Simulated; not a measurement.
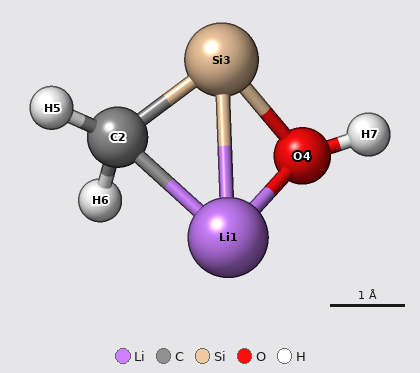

Figure 1. The structure as given in the input (ball-and-stick view, seen at a tilt; atoms are numbered from 1 in the order of the input). Sticks mark near contacts. Bond lengths as drawn: C–H 1.09 to 1.10 Å, C–Li 2.06 Å, C–Si 1.77 Å, H–O 0.96 Å, Li–O 1.81 Å, Li–Si 2.47 Å and O–Si 1.79 Å.

# Single-point calculation of CH3LiOSi

- system: CH3LiOSi
- method: RKS PBE-D4/def2-TZVPP

The geometry comes from this level: PBE0-D4/def2-TZVP.

**The input**
```yaml
crystal:
  periodic: [false, false, false]
  atoms:
    - {symbol: Li, position_ang: [-0.593563, -1.029317, -1.627761]}
    - {symbol: C, position_ang: [-0.754172, -1.384274, 0.394121]}
    - {symbol: Si, position_ang: [0.226983, 0.086861, 0.412065]}
    - {symbol: O, position_ang: [-0.421624, 0.707233, -1.135819]}
    - {symbol: H, position_ang: [-0.544736, -2.152381, 1.133680]}
    - {symbol: H, position_ang: [-1.779458, -1.479541, 0.005161]}
    - {symbol: H, position_ang: [-0.036142, 1.539616, -1.407374]}
basis:
  gaussian: {orbitals: def2-TZVPP}
hamiltonian: {xc: pbe, dispersion: d4}
```

Machine: 2 threads of Arm Neoverse V2, 23 GiB of memory available, shared host.

Launch command:
```bash
dft run in.yaml --threads 2 --pin off --events-out ev --progress --plain --max-ram 4352MiB
```

**What the program printed**
```
Functional definition: PBE
  name "PBE"
  cite "Perdew, Burke & Ernzerhof, Phys. Rev. Lett. 77, 3865 (1996) doi:10.1103/PhysRevLett.77.3865"
  parent pbe
  parameter kappa = 0.804
  parameter beta = 0.06672455060314922
  exchange = pbe_x(kappa = kappa, mu = beta*pi^2/3)
  correlation = pbe_c(beta = beta)
941 factors; their error is unknown
mean field evaluation 1: about -11188.9198 eV, gradient 9.8e1 eV
mean field evaluation 2: about -11078.7794 eV, gradient 2.0e2 eV
mean field evaluation 4: about -11204.8852 eV, gradient 4.2e1 eV
mean field evaluation 8: about -11209.2332 eV, gradient 1.5e-1 eV
mean field evaluation 16: about -11209.2117 eV, gradient 2.2e-4 eV
mean field -11209.21174115 eV, -411.9309336108 hartree, gradient 6.4e-5 eV, S^2 0.000000; 0 other end points of the search recorded, 0 dependent functions left out
reference -11209.21179589 eV, -411.9309356223 hartree; 17, 17 occupied and 148, 148 virtual orbitals, 941 factors
Total energy: -11209.34472693 eV, -411.9358207481 hartree
```

**Key numbers**

- outcome: converged
- total energy: −11209.3447 eV
- mean-field energy: −11209.2118 eV
- dispersion energy: −0.1329 eV
- SCF solution under orbital rotations: stable
- wall time: 1.6 s (CPU time 3 s)
- peak memory: 0.17 GiB
